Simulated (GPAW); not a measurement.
RbCl (Fm-3m), treated twice.

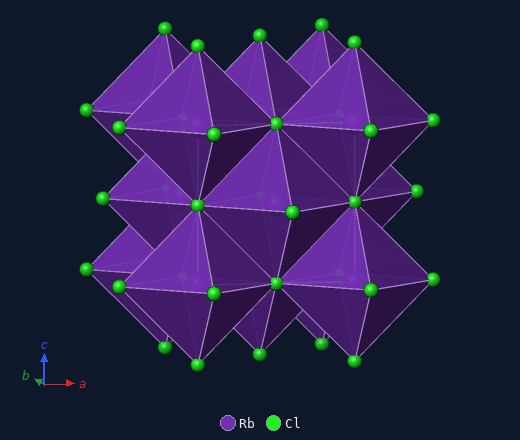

The structure (rubidium purple, chlorine green). Some periodic images of atoms are drawn too.

It takes space group Fm-3m (No. 225, cubic). The conventional cell has a = 6.579 Å, b = 6.579 Å, c = 6.579 Å, α = 90.00°, β = 90.00°, γ = 90.00°. Nearest to Rb lie 6 Cl at 3.29 Å. Nearest to Cl lie 6 Rb at 3.29 Å. Farther neighbours and most contacts between anions are not listed.

```cif
data_structure
_symmetry_space_group_name_H-M 'P 1'
_symmetry_Int_Tables_number 1
_cell_length_a 4.6521
_cell_length_b 4.6521
_cell_length_c 4.6521
_cell_angle_alpha 60.000
_cell_angle_beta 60.000
_cell_angle_gamma 60.000
_cell_volume 71.19
loop_
_atom_site_label
_atom_site_type_symbol
_atom_site_fract_x
_atom_site_fract_y
_atom_site_fract_z
_atom_site_occupancy
Rb1 Rb 0.00000 0.00000 0.00000 1
Cl2 Cl 0.50000 0.50000 0.50000 1
```

The cell and positions come from the Crystallography Open Database and are kept as given unless a step says otherwise.

The first (GPAW, G0W0 on PBE, PAW, 4×4×4 mesh, 374 bands, screening to 175 eV, Godby-Needs plasmon pole) moved the gap on the mesh from 5.01 eV to 7.70 eV.

Question: What gap does the second give (GPAW, G0W0 with rALDA vertex on PBE, PAW, 4×4×4 mesh, 173 bands, screening to 105 eV, Godby-Needs plasmon pole)?

7.68 eV, that is −0.03 eV from the first. 

These stock PAW sets were not made for GW.

In the G0W0 with rALDA vertex run levels were corrected at 1 k point alone, so a gap called «on the mesh» is the least over those, and an edge elsewhere would be missed.

Measured cost of this study's runs, whether or not they are used above (GPAW, PBE, RbCl, 2 atoms, k-mesh 4×4×4, cutoff 450 eV), all on 4 MPI ranks of Intel Xeon Platinum 8488C (Sapphire Rapids), shared host:

| run | bands | screening cutoff | frequencies | wall time |
| --- | --- | --- | --- | --- |
| states at fixed density | 384 | – | – | 8.2 s |
| GW | 374 | 175 eV | plasmon pole | 17 min |
| GW | 173 | 105 eV | plasmon pole | 3 min |

Each time is that of one step. Some steps read the files of earlier runs, which need not all be listed here.

[Paths, hosts, dates, memory and timing lines, banners, echoed tables and standing remarks are left out of the program output.]

[Logs are printed without paths, hosts, clocks, repeated set-up lines and the standing remarks that a program may print on its own settings, such as how far it seeks lower states.]

[Runs of the session that timed out or met a known fault of the program may be left out.]

[Hosts, paths, dates, database ids (printed as entryN), source tags and the programs' standing remarks are cut or masked in the printed files.]
